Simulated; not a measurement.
## Run report: AcPdO3, single-point calculation

AcPdO3 (5 atoms in the cell), computed with DFT BLYP, scalar-relativistic, plane waves, PAW, spin-polarised.

The structure derives from a Materials Project entry. It belongs to a series of runs on one base structure; here: volume 14.195 Å³/atom. Figures and captions count atoms from 1; the log counts them from 0 in places.

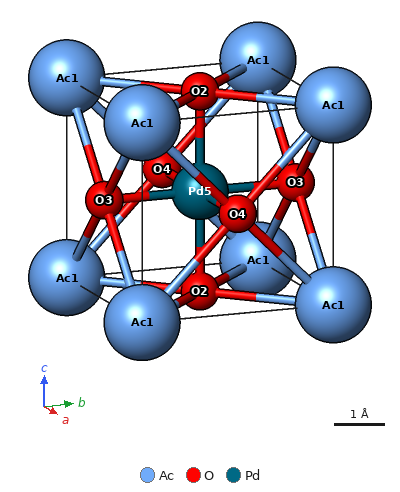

*The structure (ball-and-stick view of the cell of the calculation, seen slightly off an axis; atoms are numbered from 1 in the order of the input).*

**Summary**

- outcome: converged
- space group (tolerance 0.01 Å): Pm-3m (221)
- electrons treated: 57
- free energy: −24765.0227 eV
- Fermi energy: 14.780 eV
- gap on the k-point mesh: none (metallic)
- net moment of the cell: 0.00 μB
- integrated absolute moment: 0.00 μB
- pressure: 0.00 GPa
- largest force (length of the vector): under 0.001 eV/Å
- hardware: 8 threads of Arm Neoverse V1, 24 GiB of memory available, shared host
- wall time: 4.5 s (CPU time 29 s)
- peak memory: 0.7 GiB

**Remarks**

Warnings of the run: some starting moments were not kept. Spin–orbit coupling is left out, which matters for Ac.

**Input**
```yaml
crystal:
  lattice:
    - [4.1402952175, 0.0, 0.0]
    - [0.0, 4.1402952175, 0.0]
    - [0.0, 0.0, 4.1402952175]
  atoms:
    - { symbol: Ac, position: [0.0, 0.0, 0.0] }
    - { symbol: O, position: [0.5, 0.5, 0.0] }
    - { symbol: O, position: [0.5, 0.0, 0.5] }
    - { symbol: O, position: [0.0, 0.5, 0.5] }
    - { symbol: Pd, position: [0.5, 0.5, 0.5], spin: 0.05 }
basis:
  ecutwfc: 600
  ecutrho_ratio: 5
kpoints:
  mp_grid: { grid: [6, 6, 6] }
hamiltonian:
  xc: blyp
scf:
  occupations: { method: gaussian, width: 0.05 }
output:
  forces: true
  stress: true
  eigenvalues: true
  populations: true
magnetization:
  spin_polarized: true
```

Launched with:
```bash
dft run input.yaml --threads 8 --pin off --max-ram 12288MiB --backend cpu --events-out ev --progress --plain --runs-dir out
```

**Log**
```
Ac: projections on atomic orbitals take those of the free atom [Xe 4f14] 5d10 5f0 6s2 6p6 6d1 7s2, of charge +0.00 (hamiltonian.pseudopotentials.projection_atoms); the dataset's partial waves leave at most 8.6e-6 of an orbital's norm unspanned inside its sphere
Engine: dft, aarch64-unknown-linux-gnu
Pseudopotentials: kind: paw
Pseudopotential: Ac, paw, valence charge 21, recommended cutoff 590 eV (normal), Ac.paw
Pseudopotential: O, paw, valence charge 6, recommended cutoff 420 eV (normal), O.paw
Pseudopotential: Pd, paw, valence charge 18, recommended cutoff 420 eV (normal), Pd.paw
Functional definition: BLYP
  parameter beta = 0.0042
  parameter a = 0.04918
  parameter b = 0.132
  parameter c = 0.2533
  parameter d = 0.349
  exchange = b88_x(beta = beta)
  correlation = lyp_c(a = a, b = b, c = c, d = d)
Crystal: 5 atoms, lattice volume = 70.973 Å³
Basis set: ecut = 600 eV, 2373 PW (Γ), exchange–correlation on 80×80×80 points (8 copies of the dense FFT grid, shifted against one another)
Bands: 35, of which v1, the nominal top of the filled ones, is band 29 counted from 1 (28 counted from 0)
Symmetry: 48 space group operations
Space group: Pm-3m (ITA 221), of the structure as read, at distance tolerance 4.1e-5 Å
Magnetic group: BNS 221.92 (UNI 1594), of the structure as read, at distance tolerance 4.1e-5 Å
k-points: 20 of 216
Non-local potential: Ac, projectors of the file, l = 0: 3, l = 1: 3, l = 2: 3, l = 3: 3
Non-local potential: O, projectors of the file, l = 0: 2, l = 1: 2, l = 2: 1
Non-local potential: Pd, projectors of the file, l = 0: 2, l = 1: 2, l = 2: 2, l = 3: 1
PAW form: soft (Blöchl's): semilocal exchange-correlation on the pseudo side does not see the compensation charge
PAW frozen core: Ac, regenerated for the run's functional, and the local potential with it (the file was generated under x = pbe(κ = 0.804, μ = 0.2195149727645171), c = pbe(β = 0.06672455060314922))
PAW frozen core: O, regenerated for the run's functional, and the local potential with it (the file was generated under x = pbe(κ = 0.804, μ = 0.2195149727645171), c = pbe(β = 0.06672455060314922))
PAW frozen core: Pd, regenerated for the run's functional, and the local potential with it (the file was generated under x = pbe(κ = 0.804, μ = 0.2195149727645171), c = pbe(β = 0.06672455060314922))
PAW one-centre angular grid: Ac, 590 points (default); XC on 64 Gauss nodes
PAW one-centre angular grid: O, 110 points (default); XC on 64 Gauss nodes
PAW one-centre angular grid: Pd, 590 points (default); XC on 64 Gauss nodes
Initial density: superposition of atomic densities (chi_scale 0.1, normalization cell, long waves kept (reshape's long-wave potential 0.00 eV rms))
Starting moments: Σ|m| = 0.05 μB on 1 of 5 sites
Initial wavefunctions: pseudopotential atomic-orbital guess
Functional: x = b88, c = lyp
SCF iter   1: F=—  HF=-24779.677544 eV  |F-HF|=—  |Δ(HF+E_count)|=         —  Δρ=2.40e-1 (↑2.40e-1 ↓2.39e-1)  dr2=3.69e2  dr2_m=8.25e-4  M=0.015 μB ∫|m|=0.028 μB  β_m=0.30  ethr=3.10e-3  ⟨swp⟩=13.2  Hψ=8995  notcnv=0
preconditioner: auto → Kerker (q_TF=auto, 2.630 Å⁻¹)  [metal: Δε(μ)=0.031 eV  Ē_g=9.506 eV  σ=0.050 eV  W_gap=0.34  n_scr=26 (ndim 8)  ℏωp=26.8 eV  f_vac=0.000  D(μ)=12.73/eV (n_scr^D=250)]
spin=Collinear: Kerker preconditioning applied to the charge; magnetization (m = ρ↑ − ρ↓) channel mixes plain (no charge-response kernel on spin).
SCF iter   2: F=—  HF=-24766.154829 eV  |F-HF|=—  |Δ(HF+E_count)|=    1.35e1  Δρ=6.40e-2 (↑6.25e-2 ↓6.40e-2)  dr2=6.29e0  dr2_m=6.53e-4  M=0.014 μB ∫|m|=0.015 μB  β_m=0.30  ethr=3.10e-3  ⟨swp⟩=4.8  Hψ=4120  notcnv=0  defer=26
SCF iter   3: F=—  HF=-24765.256277 eV  |F-HF|=—  |Δ(HF+E_count)|=   8.99e-1  Δρ=3.72e-2 (↑3.64e-2 ↓3.72e-2)  dr2=1.50e0  dr2_m=2.49e-4  M=0.019 μB ∫|m|=0.019 μB  β_m=0.30  ethr=3.10e-3  ⟨swp⟩=2.0  Hψ=2815  notcnv=0  defer=56
SCF iter   4: F=—  HF=-24765.051688 eV  |F-HF|=—  |Δ(HF+E_count)|=   2.05e-1  Δρ=1.47e-2 (↑1.44e-2 ↓1.47e-2)  dr2=2.61e-1  dr2_m=1.05e-4  M=0.022 μB ∫|m|=0.022 μB  β_m=0.30  ethr=2.64e-3  ⟨swp⟩=2.0  Hψ=2740  notcnv=0  defer=60
SCF iter   5: F=—  HF=-24765.043118 eV  |F-HF|=—  |Δ(HF+E_count)|=   8.57e-3  Δρ=5.39e-3 (↑5.39e-3 ↓5.13e-3)  dr2=9.70e-2  dr2_m=6.00e-5  M=0.021 μB ∫|m|=0.022 μB  β_m=0.30  ethr=4.58e-4  ⟨swp⟩=2.5  Hψ=2540  notcnv=0  defer=60
SCF iter   6: F=—  HF=-24765.025804 eV  |F-HF|=—  |Δ(HF+E_count)|=   1.73e-2  Δρ=2.51e-3 (↑2.51e-3 ↓2.28e-3)  dr2=1.82e-2  dr2_m=3.61e-5  M=0.020 μB ∫|m|=0.021 μB  β_m=0.30  ethr=1.70e-4  ⟨swp⟩=2.4  Hψ=1834  notcnv=0  defer=60
Mixer restart at iter 6: flushing history
spin-set hold released at iteration 6 (site moments contracting): the magnetisation degrees of freedom join the quasi-Newton model from the next iteration; the mixer history was flushed
SCF iter   7: F=—  HF=-24765.024755 eV  |F-HF|=—  |Δ(HF+E_count)|=   1.05e-3  Δρ=1.76e-3 (↑1.76e-3 ↓1.62e-3)  dr2=1.07e-2  dr2_m=2.04e-5  M=0.020 μB ∫|m|=0.021 μB  β_m=0.65  ethr=3.20e-5  ⟨swp⟩=1.1  Hψ=1617  notcnv=0  defer=58
SCF iter   8: F=—  HF=-24765.023188 eV  |F-HF|=—  |Δ(HF+E_count)|=   1.57e-3  Δρ=4.72e-4 (↑4.70e-4 ↓4.72e-4)  dr2=1.57e-3  dr2_m=7.24e-7  M=0.019 μB ∫|m|=0.020 μB  β_m=0.81  ethr=1.89e-5  ⟨swp⟩=2.5  Hψ=1984  notcnv=0  defer=58
SCF iter   9: F=—  HF=-24765.022688 eV  |F-HF|=—  |Δ(HF+E_count)|=   5.00e-4  Δρ=1.52e-4 (↑1.52e-4 ↓1.29e-4)  dr2=4.21e-5  dr2_m=3.78e-7  M=0.018 μB ∫|m|=0.019 μB  β_m=0.91  ethr=2.75e-6  ⟨swp⟩=2.0  Hψ=1969  notcnv=0  defer=58
SCF iter  10: F=—  HF=-24765.022677 eV  |F-HF|=—  |Δ(HF+E_count)|=   1.11e-5  Δρ=5.84e-5 (↑5.84e-5 ↓5.60e-5)  dr2=5.27e-6  dr2_m=3.04e-7  M=0.017 μB ∫|m|=0.018 μB  β_m=0.95  ethr=7.39e-8  ⟨swp⟩=2.0  Hψ=2032  notcnv=0  defer=58
SCF iter  11: F=—  HF=-24765.022680 eV  |F-HF|=—  |Δ(HF+E_count)|=   2.91e-6  Δρ=5.30e-5 (↑4.89e-5 ↓5.30e-5)  dr2=5.82e-6  dr2_m=2.89e-7  M=0.016 μB ∫|m|=0.017 μB  β_m=0.95  ethr=9.25e-9  ⟨swp⟩=2.0  Hψ=2091  notcnv=0  defer=58
SCF iter  12: F=—  HF=-24765.022679 eV  |F-HF|=—  |Δ(HF+E_count)|=   4.59e-7  Δρ=2.22e-5 (↑2.22e-5 ↓1.90e-5)  dr2=1.05e-7  dr2_m=2.51e-7  M=0.015 μB ∫|m|=0.016 μB  β_m=0.98  ethr=9.25e-9  ⟨swp⟩=2.0  Hψ=1900  notcnv=0  defer=58
SCF iter  13: F=—  HF=-24765.022680 eV  |F-HF|=—  |Δ(HF+E_count)|=   3.07e-7  Δρ=1.92e-5 (↑1.64e-5 ↓1.92e-5)  dr2=1.97e-8  dr2_m=2.03e-7  M=0.014 μB ∫|m|=0.015 μB  β_m=0.99  ethr=1.75e-10  ⟨swp⟩=12.8  Hψ=7221  notcnv=0
SCF iter  14: F=—  HF=-24765.022680 eV  |F-HF|=—  |Δ(HF+E_count)|=   7.68e-7  Δρ=1.33e-5 (↑1.33e-5 ↓1.15e-5)  dr2=1.63e-8  dr2_m=9.59e-8  M=0.010 μB ∫|m|=0.011 μB  β_m=0.99  ethr=3.45e-11  ⟨swp⟩=5.5  Hψ=5485  notcnv=0
SCF iter  15: F=—  HF=-24765.022681 eV  |F-HF|=—  |Δ(HF+E_count)|=   6.80e-7  Δρ=5.90e-6 (↑4.53e-6 ↓5.90e-6)  dr2=2.18e-8  dr2_m=1.34e-8  M=0.004 μB ∫|m|=0.004 μB  β_m=1.00  ethr=2.86e-11  ⟨swp⟩=6.6  Hψ=5987  notcnv=0
SCF iter  16: F=-24765.022681 eV  HF=-24765.022681 eV  |F-HF|=3.89e-10  |Δ(HF+E_count)|=   1.30e-7  Δρ=9.24e-7 (↑8.66e-7 ↓9.24e-7)  dr2=2.16e-9  dr2_m=1.02e-11  M=0.000 μB ∫|m|=0.000 μB  ethr=2.86e-11  ⟨swp⟩=5.5  Hψ=5467  notcnv=0
SCF 1 converged in 16 iterations: F = -24765.022681 eV  dr2 = 2.16e-9
  greatest PAW one-centre occupation: 0.998 electrons in one spin orbital (limit 2), on the Pd atom at site 4 (counted from 0), in its partial waves of l = 0
```

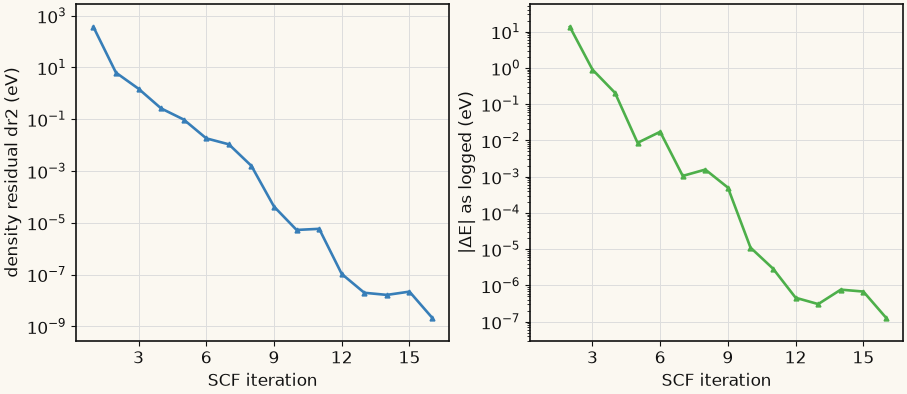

*Convergence of the self-consistent field: density residual dr2 and size of the energy change against the SCF iteration.*

The residual falls almost steadily, with no more than small rises.

```
the search or the solves at the SCF's close seem to have found levels that the self-consistency loop had missed (the run counts 1). By its estimate they hold under 1e-12 electrons; where the run keeps them, the occupations were computed again with them
WARN: the starting moments were not kept: the SCF closed with an absolute magnetisation of 1.1e-4 μB, where they sum to 0.05 μB in size (1 site). That is at most 0.1 of that sum. Measured as dr2_m measures the in/out step, that magnetisation stands 5.9e-9 eV from none, at or under the dr2_threshold of 1.0e-7 eV: it is no larger than a step whose dr2_m would equal this threshold. The system may hold no moment; this SCF shows only that its start led to no more than that. To try another start: raise the starting moments (crystal.atoms[].spin, magnetization.per_species, magnetization.initial_magnetization, or on a non-collinear deck that types none of these the spinor_matrix: blocks that start its atoms; where the total moment is fixed, keep their sum and leave initial_magnetization as it is; typed ones take the place of any that the run laid by itself, positive ones on a crystal's lanthanoids without a Hubbard term where scf.initial_density.shell_occupations: [] is typed) or, if the notice of its spin-set hold's release reads "site moments contracting" or "site moments show no strong build", lengthen the hold (scf.mixing.spin_hold: { on: { confirm: 4 } }). Each may lead to a state that holds a moment. A second SCF, from the converged charge density, with the starting moments and any scf.initial_density.shell_occupations laid on it anew, would have followed, and was not run: the deck does not ask for one (magnetization.retry_lost_moments is false, the default). To let it run, set magnetization.retry_lost_moments: true and run the deck again, where that key's refused combinations let it; where memory then withholds it, that run's warning says so.
SCF converged after 16 iterations
Magnetization: 0.0001 μB (28.5001 up, 28.4999 down)
Absolute magnetization: 0.0001 μB (∫|ρ↑−ρ↓|, with the PAW one-centre terms)
Spin contamination: 0.0000 ħ² per cell (⟨S²⟩ above its minimum at these occupations)
Per-site moments (μB) at R_I (Å): [(-8.537027713819076e-7, 1.207647715068499), (1.3142750181948768e-5, 0.8539358886093751), (1.3142750181791965e-5, 0.8539358886093751), (1.3142750181964717e-5, 0.8539358886093751), (6.153223331312835e-5, 0.8539358886093751)]
Free energy (F): -24765.022681 eV
Harris-Foulkes:  -24765.022681 eV  (|F-HF|=3.89e-10)
Internal energy: -24765.018967 eV  (E = F + TS)
E sigma→0 (E₀):  -24765.020824 eV
Entropy (-TS):   -0.003714 eV (-0.743 meV/atom)
Fermi energy:    14.780059 eV
--- Per-component energies (eV) ---
  E_band       = -727.714296
  E_kinetic    = 1428.518368
  E_local      = -6015.960372  (includes V_loc(G=0)·N_el)
  E_nonlocal   = 993.193187
  E_hartree    = 2217.973703
  E_xc         = -998.033216
  E_vxc        = -703.762723  (∫ρ·V_xc dr)
  E_paw        = -15936.464515  (= ΣΔE_a)
  E_vpaw       = -865.649174  (= ΣTr[D̂ρ^β])
  E_aug_tail   = 0.001137  (compensation charges beyond the density's cutoff)
  E_ewald      = -6454.336233
  E_core_change = 0.088973  (= ΣΔE_core)
  E_smearing   = -0.003714  (= −TS)
  E_closure    = 0.000000  (closes the sum)
  Σ components = -24765.022681   (vs F -24765.022681, Δ=0.00e0)
--- Forces (eV/Å), atoms counted from 1 ---
  atom   1  Ac     0.00000000     0.00000000     0.00000000
  atom   2  O      0.00000000     0.00000000     0.00000000
  atom   3  O      0.00000000    -0.00000000     0.00000000
  atom   4  O      0.00000000     0.00000000     0.00000000
  atom   5  Pd     0.00000000     0.00000000    -0.00000000
  max |Σ_I F_I| component: 4.02e-29 eV/Å
--- Stress (GPa, compression-positive) ---
       -0.000714      -0.000000       0.000000
       -0.000000      -0.000714       0.000000
        0.000000       0.000000      -0.000714
  P = ⅓ Tr σ = -0.0007 GPa (-0.007 kbar)
--- Band table (eV; the first three rows and the last of 40) ---
  k-point 0 ↑: bands = ["-70.5657", "-59.3295", "-59.3295", "-59.3256", "-59.3256", "-59.3256", "-36.2696", "-36.2696", "-36.2696", "-20.1965", "-3.7826", "-2.9405", "-2.9405", "0.3241", "0.3241", "0.3241", "10.3806", "10.3806", "10.3806", "11.5187", "11.5187", "11.5187", "11.8978", "11.8978", "11.8978", "12.7329", "12.7329", "12.7329", "13.0348", "13.0348", "17.0347", "17.0347", "17.9097", "20.2654", "20.2654"]
  k-point 1 ↑: bands = ["-70.5657", "-59.3295", "-59.3295", "-59.3257", "-59.3257", "-59.3256", "-36.2702", "-36.2696", "-36.2696", "-20.1909", "-3.7953", "-2.9659", "-2.9344", "0.3453", "0.3453", "0.4411", "9.6361", "10.3183", "10.3183", "10.9482", "10.9482", "11.5276", "11.6908", "11.8374", "12.2671", "12.2671", "12.9421", "12.9421", "13.0354", "14.2553", "17.4405", "17.4770", "18.6630", "20.2320", "20.5090"]
  k-point 2 ↑: bands = ["-70.5657", "-59.3295", "-59.3294", "-59.3257", "-59.3257", "-59.3256", "-36.2715", "-36.2695", "-36.2695", "-20.1797", "-3.8766", "-2.9314", "-2.9223", "0.3885", "0.3885", "0.6539", "8.5288", "10.1951", "10.1951", "10.4246", "10.4246", "11.1512", "11.3363", "11.5455", "12.2451", "12.2451", "13.0363", "13.5308", "13.5308", "15.2845", "18.3718", "18.4197", "20.0704", "20.1657", "20.7418"]
  k-point 19 ↓: bands = ["-70.5656", "-59.3293", "-59.3293", "-59.3257", "-59.3257", "-59.3257", "-36.2717", "-36.2717", "-36.2717", "-20.1350", "-2.8765", "-2.8765", "-2.8765", "-0.1112", "-0.1112", "-0.1112", "8.0618", "8.0618", "8.0688", "9.6032", "9.6032", "9.6032", "12.9109", "12.9109", "12.9109", "14.2197", "14.2197", "14.2197", "17.9162", "17.9162", "18.6835", "18.6835", "18.6835", "20.3932", "20.3932"]
--- Löwdin populations: 5 sites ---
  site symbol       q [e]    m [muB]
     0     Ac     20.3091    -0.0000
     1      O      6.6908     0.0000
     2      O      6.6908     0.0000
     3      O      6.6908     0.0000
     4     Pd     16.4124     0.0001
  spilling = 0.003616 (of n_electrons = 57.000000)
```

**File populations.tsv**
```
# site	symbol	l	j	q_up	q_dn
# orbitals = lowdin
# n_electrons = 57.000000
# spilling = 0.003616
# projection_atom_Ac: [Xe 4f14] 5d10 5f0 6s2 6p6 6d1 7s2
0	Ac	0_6S	-	0.969061	0.969061
0	Ac	0_7S	-	0.194996	0.194996
0	Ac	1_6P	-	2.973345	2.973345
0	Ac	2_5D	-	4.999958	4.999958
0	Ac	2_6D	-	0.750171	0.750174
0	Ac	3_5F	-	0.267040	0.267041
1	O	0_2S	-	0.889978	0.889976
1	O	1_2P	-	2.455412	2.455398
2	O	0_2S	-	0.889978	0.889976
2	O	1_2P	-	2.455412	2.455398
3	O	0_2S	-	0.889978	0.889976
3	O	1_2P	-	2.455412	2.455398
4	Pd	0_4S	-	0.988644	0.988644
4	Pd	1_4P	-	2.993318	2.993318
4	Pd	2_4D	-	4.224280	4.224218
```

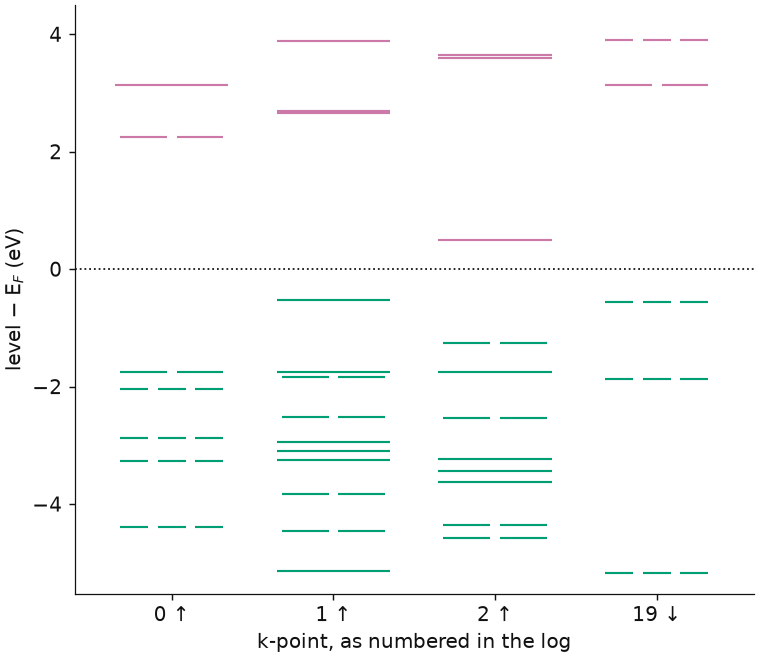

*Kohn–Sham levels near the Fermi level (dotted) at the few k-points that the log prints; levels within 0.02 eV of each other stand side by side.*

The system is metallic on the full mesh.
